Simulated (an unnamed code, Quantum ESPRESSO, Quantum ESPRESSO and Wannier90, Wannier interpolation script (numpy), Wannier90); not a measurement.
# Berry curvature and Hall response of Ni

Wanted: a Wannier model of Ni with spin–orbit coupling, checked against the run, and its Hall response.

Calculated with Quantum ESPRESSO and Wannier90; PBEsol, plane waves, spinors with spin–orbit coupling; Wannier interpolation.

**What experiment says.** Anomalous Hall conductivity: -646 S/cm (counted along the magnetisation); bulk nickel, as quoted in X. Wang, D. Vanderbilt, J. R. Yates and I. Souza, arXiv:0708.0858 (2007), Table II.

### 1. The starting structure

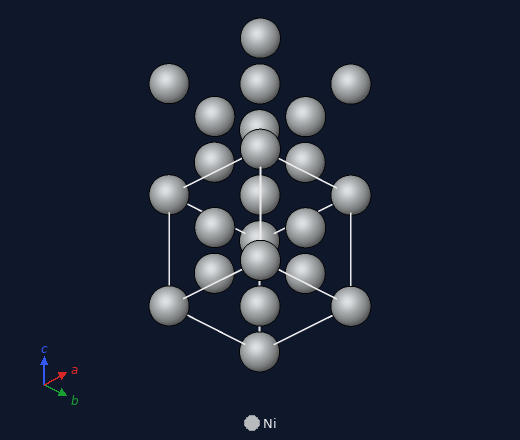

The cell as given, from a free direction (nickel light grey). 1×1×2 cells are drawn. This picture shows the conventional cell, with its axes. Some periodic images of atoms are drawn too.

The cell is taken from the Crystallography Open Database. 

### 2. The state with spin–orbit coupling

Without spin–orbit coupling the anomalous Hall conductivity of a collinear magnet vanishes, so the run uses two-component states. It also sets the energy scale for the windows of the Wannier step. With the coupling on, the direction of the moments lowers the symmetry and decides which components may be finite.

Starting order: parallel moments, majority spin along (0.00, 0.00, 1.00).

scf.in reads:

```
&control
  calculation = 'scf', prefix = 'w', outdir = './tmp', pseudo_dir = './pseudo'
/
&system
  ibrav = 0, nat = 1, ntyp = 1
  ecutwfc = 83
  occupations = 'smearing', smearing = 'fd', degauss = 0.003675
  nbnd = 29
  noncolin = .true., lspinorb = .true.
  starting_magnetization(1) = 0.067, angle1(1) = 0.0000, angle2(1) = 0.0000
/
&electrons
  conv_thr = 1e-09, mixing_beta = 0.4, mixing_mode = 'plain', electron_maxstep = 100
/
CELL_PARAMETERS angstrom
 0.00000000 1.76193500 1.76193500
 1.76193500 0.00000000 1.76193500
 1.76193500 1.76193500 0.00000000
ATOMIC_SPECIES
 Ni 1.0 Ni.upf
ATOMIC_POSITIONS crystal
 Ni 0.00000000 0.00000000 0.00000000
K_POINTS automatic
 10 10 10 0 0 0
```

The run is started by

```sh
OMP_NUM_THREADS=1 mpirun -n 4 pw.x -nk 4 -in scf.in > scf.out
```

Log:

```text
[excerpt: banner, timings and solver notes left out]
Program PWSCF v.7.5 starts
     bravais-lattice index     =            0
     lattice parameter (alat)  =       4.7087  a.u.
     unit-cell volume          =      73.8238 (a.u.)^3
     number of atoms/cell      =            1
     number of atomic types    =            1
     number of electrons       =        18.00
     number of Kohn-Sham states=           29
     kinetic-energy cutoff     =      83.0000  Ry
     charge density cutoff     =     332.0000  Ry
     scf convergence threshold =      1.0E-09
     mixing beta               =       0.4000
     number of iterations used =            8  plain     mixing
     Exchange-correlation= PBESOL
                           (   1   4  10   8   0   0   0)
     Noncollinear calculation with spin-orbit
     celldm(1)=   4.708730  celldm(2)=   0.000000  celldm(3)=   0.000000
     celldm(4)=   0.000000  celldm(5)=   0.000000  celldm(6)=   0.000000
     crystal axes: (cart. coord. in units of alat)
               a(1) = (   0.000000   0.707107   0.707107 )
               a(2) = (   0.707107   0.000000   0.707107 )
               a(3) = (   0.707107   0.707107   0.000000 )
     reciprocal axes: (cart. coord. in units 2 pi/alat)
               b(1) = ( -0.707107  0.707107  0.707107 )
               b(2) = (  0.707107 -0.707107  0.707107 )
               b(3) = (  0.707107  0.707107 -0.707107 )
     PseudoPot. # 1 for Ni read from file:
     ./pseudo/Ni.upf
     Pseudo is Norm-conserving + core correction, Zval = 18.0
     Generated using ONCVPSP code by D. R. Hamann
     atomic species   valence    mass     pseudopotential
     Ni               18.00     1.00000     Ni( 1.00)
     16 Sym. Ops., with inversion, found
   Cartesian axes
     site n.     atom                  positions (alat units)
         1        Ni     tau(   1) = (   0.0000000   0.0000000   0.0000000  )
     number of k points=   102  Fermi-Dirac smearing, width (Ry)=  0.0037
     Number of k-points >= 100: set verbosity='high' to print them.
     Dense  grid:     7631 G-vectors     FFT dimensions: (  27,  27,  27)
     Estimated max dynamical RAM per process >      44.14 MB
     Estimated total dynamical RAM >     154.20 MB
     Generating pointlists ...
     new r_m :   0.4125 (alat units)  1.9424 (a.u.) for type    1
     Initial potential from superposition of free atoms
     starting charge      17.9998, renormalised to      18.0000
 ==============================================================================
[... cut ...]
     iteration #  8     ecut=    83.00 Ry     beta= 0.40
     total energy              =    -335.25285755 Ry
     estimated scf accuracy    <       0.00000006 Ry
     total magnetization       =    -0.00     0.00     0.72 Bohr mag/cell
     absolute magnetization    =     0.81 Bohr mag/cell
     iteration #  9     ecut=    83.00 Ry     beta= 0.40
     total energy              =    -335.25285756 Ry
     estimated scf accuracy    <          5.4E-09 Ry
     total magnetization       =    -0.00    -0.00     0.72 Bohr mag/cell
     absolute magnetization    =     0.81 Bohr mag/cell
     iteration # 10     ecut=    83.00 Ry     beta= 0.40
 ==============================================================================
     atom number    1 relative position :    0.0000   0.0000   0.0000
     charge :    16.699590  (integrated on a sphere of radius 0.412)
     magnetization :         -0.000000    0.000000    0.758633
     magnetization/charge:   -0.000000    0.000000    0.045428
     polar coord.: r, theta, phi [deg] :     0.758633    0.000000  360.000000
 ==============================================================================
     End of self-consistent calculation
     Number of k-points >= 100: set verbosity='high' to print the bands.
     the Fermi energy is    18.3116 ev
!    total energy              =    -335.25285756 Ry
     estimated scf accuracy    <          2.4E-10 Ry
     smearing contrib. (-TS)   =      -0.00099286 Ry
     internal energy E=F+TS    =    -335.25186470 Ry
     The total energy is F=E-TS. E is the sum of the following terms:
     one-electron contribution =    -162.95068278 Ry
     hartree contribution      =      93.19884580 Ry
     xc contribution           =     -42.42418610 Ry
     ewald contribution        =    -223.07584162 Ry
     total magnetization       =    -0.00     0.00     0.72 Bohr mag/cell
     absolute magnetization    =     0.81 Bohr mag/cell
     convergence has been achieved in  10 iterations
     XML data file, charge density, pseudopotentials, collected wavefunctions
     Called by init_run:
     Called by electrons:
     Called by c_bands:
     Called by *egterg:
     Called by h_psi:
                                        0.00s GPU  (    1033 calls)
     General routines
     Parallel routines
=------------------------------------------------------------------------------=
   JOB DONE.
=------------------------------------------------------------------------------=
=------------------------------------------------------------------------------=
   JOB DONE.
=------------------------------------------------------------------------------=
```

The job ended after 50 s (4 MPI ranks of Arm Neoverse N1, shared host; 3.3 min of CPU time).

This step gave:

| Quantity | Value |
| --- | --- |
| Fermi energy | 18.31 eV |
| magnetization | 0, 0, 0.72 μB |
| absolute magnetization | 0.81 μB |

Spin moment in the sphere by atom:

```csv
atom,x (μB),y (μB),z (μB),size
Ni1,0.000,0.000,0.759,0.759
```

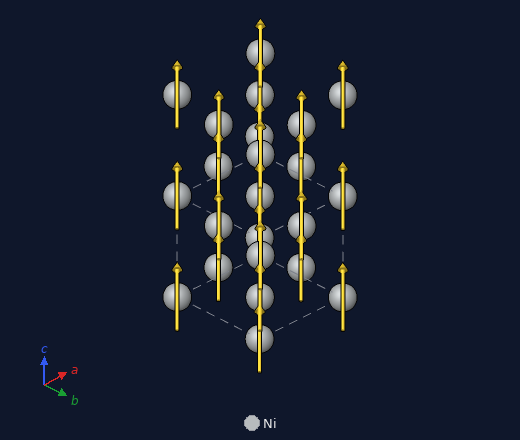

Spin moment in the sphere as arrows, the longest 0.759 μB. 1×1×2 conventional cells are drawn. Some periodic images of atoms are drawn too.

The run ends ferromagnetic, in the typed pattern.

### 3. States along a path

A path that lies mostly off the mesh serves as the test of the interpolation.

bands.in reads:

```
&control
  calculation = 'bands', prefix = 'w', outdir = './tmp', pseudo_dir = './pseudo', verbosity = 'low'
/
&system
  ibrav = 0, nat = 1, ntyp = 1
  ecutwfc = 83
  occupations = 'smearing', smearing = 'fd', degauss = 0.003675
  nbnd = 29
  noncolin = .true., lspinorb = .true.
  starting_magnetization(1) = 0.067, angle1(1) = 0.0000, angle2(1) = 0.0000
/
&electrons
  conv_thr = 1e-09, mixing_beta = 0.4, mixing_mode = 'plain', electron_maxstep = 100, diago_full_acc = .true.
/
CELL_PARAMETERS angstrom
 0.00000000 1.76193500 1.76193500
 1.76193500 0.00000000 1.76193500
 1.76193500 1.76193500 0.00000000
ATOMIC_SPECIES
 Ni 1.0 Ni.upf
ATOMIC_POSITIONS crystal
 Ni 0.00000000 0.00000000 0.00000000
K_POINTS crystal_b
6
 0.00000000 0.00000000 0.00000000 10
 0.50000000 0.00000000 0.50000000 10
 0.62500000 0.25000000 0.62500000 10
 0.37500000 0.37500000 0.75000000 10
 0.00000000 0.00000000 0.00000000 10
 0.50000000 0.50000000 0.50000000 10
```

The run is started by

```sh
OMP_NUM_THREADS=1 mpirun -n 4 pw.x -nk 4 -in bands.in > bands.out
```

Log:

```text
[excerpt: banner, timings and solver notes left out]
[banner, memory and clock lines left out]
     bravais-lattice index     =            0
     lattice parameter (alat)  =       4.7087  a.u.
     unit-cell volume          =      73.8238 (a.u.)^3
     number of atoms/cell      =            1
     number of atomic types    =            1
     number of electrons       =        18.00
     number of Kohn-Sham states=           29
     kinetic-energy cutoff     =      83.0000  Ry
     charge density cutoff     =     332.0000  Ry
     Exchange-correlation= PBESOL
[...]
17.5686  17.6045  18.4313  18.4793  24.4266  24.8510  40.2548  40.3680
    42.5957  42.6464  42.8361  42.8852  45.4766
          k = 0.3536 0.3536 0.3536 (   960 PWs)   bands (ev):
   -85.0759 -84.2626 -46.8879 -46.6125 -44.9094 -44.5332 -44.2666 -44.0165
    13.3525  13.8510  15.7345  15.8307  16.4890  16.5816  17.5790  17.6339
    17.8341  17.8771  18.4671  18.5154  23.8047  24.2837  40.1740  40.2887
    42.5727  42.6211  42.8258  42.8723  45.3014
     XML data file, pseudopotentials, collected wavefunctions
                                        0.00s GPU  (     458 calls)
                                        0.00s GPU  (     458 calls)
```

Run time: 18 s. Hardware: 4 MPI ranks.

### 4. States on the Wannier mesh

This interface needs every point of a uniform mesh, without symmetry, and many empty states for the outer window.

nscf.in reads:

```
&control
  calculation = 'nscf', prefix = 'w', outdir = './tmp', pseudo_dir = './pseudo', verbosity = 'low'
/
&system
  ibrav = 0, nat = 1, ntyp = 1
  ecutwfc = 83
  occupations = 'smearing', smearing = 'fd', degauss = 0.003675
  nbnd = 46
  noncolin = .true., lspinorb = .true.
  starting_magnetization(1) = 0.067, angle1(1) = 0.0000, angle2(1) = 0.0000
  nosym = .true., noinv = .true.
/
&electrons
  conv_thr = 1e-09, mixing_beta = 0.4, mixing_mode = 'plain', electron_maxstep = 100, diago_full_acc = .true.
/
CELL_PARAMETERS angstrom
 0.00000000 1.76193500 1.76193500
 1.76193500 0.00000000 1.76193500
 1.76193500 1.76193500 0.00000000
ATOMIC_SPECIES
 Ni 1.0 Ni.upf
ATOMIC_POSITIONS crystal
 Ni 0.00000000 0.00000000 0.00000000
K_POINTS crystal
343
 0.0000000000 0.0000000000 0.0000000000 0.00291545
 0.0000000000 0.0000000000 0.1428571429 0.00291545
 0.0000000000 0.0000000000 0.2857142857 0.00291545
 ... (the rest of the uniform mesh)
```

The run is started by

```sh
OMP_NUM_THREADS=1 mpirun -n 4 pw.x -nk 4 -in nscf.in > nscf.out
```

Log:

```text
[excerpt: banner, timings and solver notes left out]
[banner, memory and clock lines left out]
     bravais-lattice index     =            0
     lattice parameter (alat)  =       4.7087  a.u.
     unit-cell volume          =      73.8238 (a.u.)^3
     number of atoms/cell      =            1
     number of atomic types    =            1
     number of electrons       =        18.00
     number of Kohn-Sham states=           46
     kinetic-energy cutoff     =      83.0000  Ry
     charge density cutoff     =     332.0000  Ry
[...]
new r_m :   0.4125 (alat units)  1.9424 (a.u.) for type    1
     The potential is recalculated from file :
     ./tmp/w.save/charge-density
     Starting wfcs are   20 randomized atomic wfcs +   26 random wfcs
     Band Structure Calculation
     End of band structure calculation
     Number of k-points >= 100: set verbosity='high' to print the bands.
     the Fermi energy is    18.3443 ev
     (compare with:    18.3116 eV, computed in scf)
     XML data file, pseudopotentials, collected wavefunctions
                                        0.00s GPU  (    2199 calls)
                                        0.00s GPU  (    2199 calls)
```

The job ended after 2.6 min (4 MPI ranks).

### 5. Overlaps, projections and spin matrices

Overlaps between neighbouring points give spreads and the position operator; the spin matrices serve the spin current.

pw2wan.in reads:

```
&inputpp
  outdir = './tmp', prefix = 'w', seedname = 'w'
  write_mmn = .true., write_amn = .true., write_spn = .true., spn_formatted = .true., write_uHu = .true.
/
```

The run is started by

```sh
OMP_NUM_THREADS=1 mpirun -n 4 pw2wannier90.x -in pw2wan.in > pw2wannier90.out
```

Log:

```text
[excerpt: banner, timings and solver notes left out]
[banner, memory and clock lines left out]
     Reading nscf_save data
     ./tmp/w.save/
     IMPORTANT: XC functional enforced from input :
     Exchange-correlation= PBESOL
                           (   1   4  10   8   0   0   0)
     Any further DFT definition will be discarded
     Please, verify this is what you really want
     Reading collected, re-writing distributed wavefunctions
      Spin CASE ( non-collinear )
  Wannier mode is: standalone
  -----------------
  *** Reading nnkp
  -----------------
[...]
0.000000    0.000000    0.000000  0  1  1    1.000000
    0.000000    0.000000    0.000000  1  1  1    1.000000
[... cut ...]
  MMN calculated
  ------------------
  *** Compute  Spin
  ------------------
  Number of local k points =      343
     341     342     343
  SPIN calculated
  ----------------
  *** Compute Orb
  ----------------
  *** Compute  uHu
  Number of local k points =      343
     341     342     343
  uHu calculated
  *** SHC terms are not computed
  ----------------
  *** Write bands
  ----------------
  *** Plot info is not printed
  *** Parity info is not printed
  ------------
  *** Stop pp
  ------------
     Internal routines:
     Internal routines:
```

It took 2 min on 4 MPI ranks; 7.9 min of CPU time.

### 6. Subspace and localisation

Wannier90 first disentangles the subspace, then fixes the gauge.

w.win reads:

```
num_wann = 18
num_bands = 38
exclude_bands = 1-8
dis_win_max = 59.66
dis_froz_max = 21.31
dis_num_iter = 200
dis_conv_tol = 1e-7
dis_mix_ratio = 0.8
num_iter = 200
conv_tol = 1e-6
conv_window = 4
num_print_cycles = 50
guiding_centres = true
spinors = true
spn_formatted = true
write_u_matrices = true
begin projections
f=0.000000,0.000000,0.000000:s;p;d
end projections
begin unit_cell_cart
ang
 0.00000000 1.76193500 1.76193500
 1.76193500 0.00000000 1.76193500
 1.76193500 1.76193500 0.00000000
end unit_cell_cart
begin atoms_frac
Ni 0.00000000 0.00000000 0.00000000
end atoms_frac
mp_grid = 7 7 7
begin kpoints
 0.0000000000 0.0000000000 0.0000000000
 0.0000000000 0.0000000000 0.1428571429
 0.0000000000 0.0000000000 0.2857142857
 ... (the rest of the uniform mesh)
end kpoints
```

The run is started by

```sh
OMP_NUM_THREADS=1 mpirun -n 4 wannier90.x w > wannier90.out
```

Log:

```text
[excerpt: banners, tables of k-points and intermediate centres left out]
                                    SYSTEM
                                    ------
                              Lattice Vectors (Ang)
                    a_1     0.000000   1.761935   1.761935
                    a_2     1.761935   0.000000   1.761935
                    a_3     1.761935   1.761935   0.000000
                   Unit Cell Volume:      10.93955  (Ang^3)
                        Reciprocal-Space Vectors (Ang^-1)
                    b_1    -1.783035   1.783035   1.783035
                    b_2     1.783035  -1.783035   1.783035
                    b_3     1.783035   1.783035  -1.783035
 *----------------------------------------------------------------------------*
 |   Site       Fractional Coordinate          Cartesian Coordinate (Ang)     |
 +----------------------------------------------------------------------------+
 | ni   1   0.00000   0.00000   0.00000   |    0.00000   0.00000   0.00000    |
 *----------------------------------------------------------------------------*
                                ------------
                                K-POINT GRID
                                ------------
             Grid size =  7 x  7 x  7      Total points =  343
 *---------------------------------- MAIN ------------------------------------*
 |  Number of Wannier Functions               :                18             |
 |  Number of Objective Wannier Functions     :                18             |
 |  Number of input Bloch states              :                38             |
 |  Output verbosity (1=low, 5=high)          :                 1             |
[... cut ...]
[... further iterations ...]
             <<<      Delta < 1.000E-07  over  3 iterations     >>>
             <<< Disentanglement convergence criteria satisfied >>>
        Final Omega_I    10.49656456 (Ang^2)
 +----------------------------------------------------------------------------+
 Writing checkpoint file w.chk... done
 *------------------------------- WANNIERISE ---------------------------------*
[... further iterations ...]
 +--------------------------------------------------------------------+<-- CONV
 Initial State
      0     0.201E+02     0.0000000000       20.1150167503       3.82  <-- CONV
      1    -0.249E+01     0.3775953037       17.6280697727       3.89  <-- CONV
             <<<     Delta < 1.000E-06  over  4 iterations     >>>
             <<< Wannierisation convergence criteria satisfied >>>
 Final State
  WF centre and spread    1  ( -0.000000, -0.000000,  0.000000 )     1.38227369
  WF centre and spread    2  ( -0.000000, -0.000000, -0.000000 )     1.39233720
  WF centre and spread    3  ( -0.000000,  0.000000, -0.000000 )     1.71335408
  WF centre and spread    4  (  0.000000, -0.000000,  0.000000 )     1.72629116
  WF centre and spread    5  (  0.000000, -0.000000, -0.000000 )     1.71334657
  WF centre and spread    6  (  0.000000,  0.000000, -0.000000 )     1.72631141
  WF centre and spread    7  (  0.000000,  0.000000,  0.000000 )     1.71334657
  WF centre and spread    8  ( -0.000000,  0.000000, -0.000000 )     1.72631141
  WF centre and spread    9  (  0.000000, -0.000000,  0.000000 )     0.40055465
  WF centre and spread   10  ( -0.000000, -0.000000, -0.000000 )     0.41054678
  WF centre and spread   11  (  0.000000, -0.000000, -0.000000 )     0.39809221
  WF centre and spread   12  (  0.000000, -0.000000,  0.000000 )     0.41033813
  WF centre and spread   13  (  0.000000, -0.000000,  0.000000 )     0.39809221
  WF centre and spread   14  (  0.000000,  0.000000, -0.000000 )     0.41033813
  WF centre and spread   15  ( -0.000000,  0.000000, -0.000000 )     0.40055033
  WF centre and spread   16  ( -0.000000, -0.000000, -0.000000 )     0.41055190
  WF centre and spread   17  ( -0.000000,  0.000000,  0.000000 )     0.39809721
  WF centre and spread   18  (  0.000000, -0.000000,  0.000000 )     0.41033794
  Sum of centres and spreads (  0.000000,  0.000000, -0.000000 )    17.14107157
         Spreads (Ang^2)       Omega I      =    10.496564556
        ================       Omega D      =     0.000035137
                               Omega OD     =     6.644471877
    Final Spread (Ang^2)       Omega Total  =    17.141071570
 Writing checkpoint file w.chk... done
 *---------------------------------------------------------------------------*
 |                               PLOTTING                                    |
 *---------------------------------------------------------------------------*
 *===========================================================================*
 *===========================================================================*
 All done: wannier90 exiting
```

This step gave:

```
gauge-invariant spread : 10.50 Å²
diagonal spread        : 3.51e-5 Å²
off-diagonal spread    : 6.644 Å²
total spread           : 17.14 Å²
```

(Part 1 of 3 ends here.)

[Logs and program files are shortened in this print: banners, set-up blocks, solver, clock and traceback lines can be left out without a mark of their own.]

[Logs are printed without paths, hosts, clocks, repeated set-up lines and the standing remarks that a program may print on its own settings, such as how far it seeks lower states.]

[Hosts, paths, dates, database ids (printed as entryN), source tags and the programs' standing remarks are cut or masked in the printed files.]

[Where a cell is said to come from a database of computed structures, the database is the Materials Project.]

[Lattice constants of own cells that a recipe calls measured were typed without a cited source.]
